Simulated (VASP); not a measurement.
## MgO: energy above the lowest point, LDA against volume, fitted and tested on a withheld row

System: MgO, 1 Mg and 1 O in the cell, space group Fm-3m. From the study “MgO: exact exchange and RPA correlation”.

Method: exact exchange and RPA correlation on LDA orbitals, beside r2SCAN, beside HSE06; plane waves and PAW (VASP 6.6.1). Exact exchange and correlation are taken on one coarse mesh and aren't self-consistent; the correlation energy is extrapolated in the response cutoff by the program, which at the first volume adds -839 meV an atom to the value at the highest cutoff and varies with the volume; a small fit error says nothing about that part. NBANDS follows the largest plane-wave count of any k point, which rises in steps with the volume.

The table, with one value held back:

```tsv
volume (Å³/atom)	energy above the lowest point, LDA (meV/atom)
8.4837	14.88
8.8525	0.00
9.1292	?
9.4058	10.10
9.7747	33.74
```

What energy above the lowest point, LDA should the row at volume = 9.1292 Å³/atom hold? Fit a suitable law to the other rows.

**Law.** Energy against volume follows the Birch–Murnaghan form, which is a polynomial in the Eulerian strain: second order (which fixes B′ at 4), a parabola in t = (V/9.1292)^(−2/3) − 1. In symbols, E = c0 + c1 t + c2 t², with energy above the lowest point, LDA in meV/atom.

**Fit.** Least squares on 4 rows gives c0 = 0.7634, c1 = -259.784 and c2 = 10805.2.

```tsv
volume (Å³/atom)	t	computed	fit	computed − fit
8.4837	0.050102	14.88	14.871	0.009
8.8525	0.020731	0.00	0.022	-0.022
9.4058	-0.019702	10.10	10.076	0.024
9.7747	-0.044525	33.74	33.751	-0.011
```

The slope vanishes at t = 0.01202, so the minimum lies at V = 9.1292 × (1 + t)^(−3/2) = 8.967 Å³/atom. There B = V d²E/dV² = (4/9)(1 + t)² (d²E/dt²) / V = 176 GPa.

**Prediction.** At volume = 9.1292 Å³/atom, t = 0, so the law predicts 0.763 meV/atom. The computed value is 0.78 meV/atom, 0.017 above the prediction. The row lies between fitted rows, so this is an interpolation.

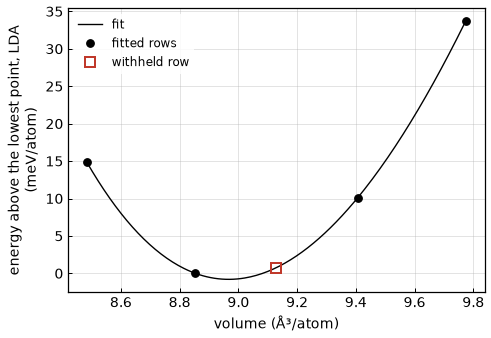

The rows, the fitted law and the withheld row.

Measured cost of this study's runs, whether or not they are used above (VASP, LDA, MgO, 2 atoms, k-mesh 7×7×7, cutoff 560 eV), all on 4 MPI ranks of Intel Xeon Platinum 8375C at 2.90GHz (Ice Lake), shared host:

| run | bands | screening cutoff | runs | wall time |
| --- | --- | --- | --- | --- |
| SCF | – | – | 10 | 2 to 3 s each |
| empty bands | – | – | 5 | 5.2 to 12 s each |
| ALGO = ACFDT | 528 | 200 eV | 1 | 4.5 min |
| ALGO = ACFDT | 540 | 200 eV | 1 | 4.8 min |
| ALGO = ACFDT | 560 | 200 eV | 1 | 4.5 min |
| ALGO = ACFDT | 576 | 200 eV | 1 | 8.3 min |
| ALGO = ACFDT | 608 | 200 eV | 1 | 8.7 min |

Each time is that of one step. Some steps read the files of earlier runs, which need not all be listed here.

[Lines on the potential files, build, host, timing and source positions are cut from VASP's logs without a mark.]

[Logs are printed without paths, hosts, clocks, repeated set-up lines and the standing remarks that a program may print on its own settings, such as how far it seeks lower states.]

[Hosts, paths, dates, database ids (printed as entryN), source tags and the programs' standing remarks are cut or masked in the printed files.]

[Pressures printed for these runs are not shown converged in the cutoff: they can be off by several GPa and have the wrong sign.]
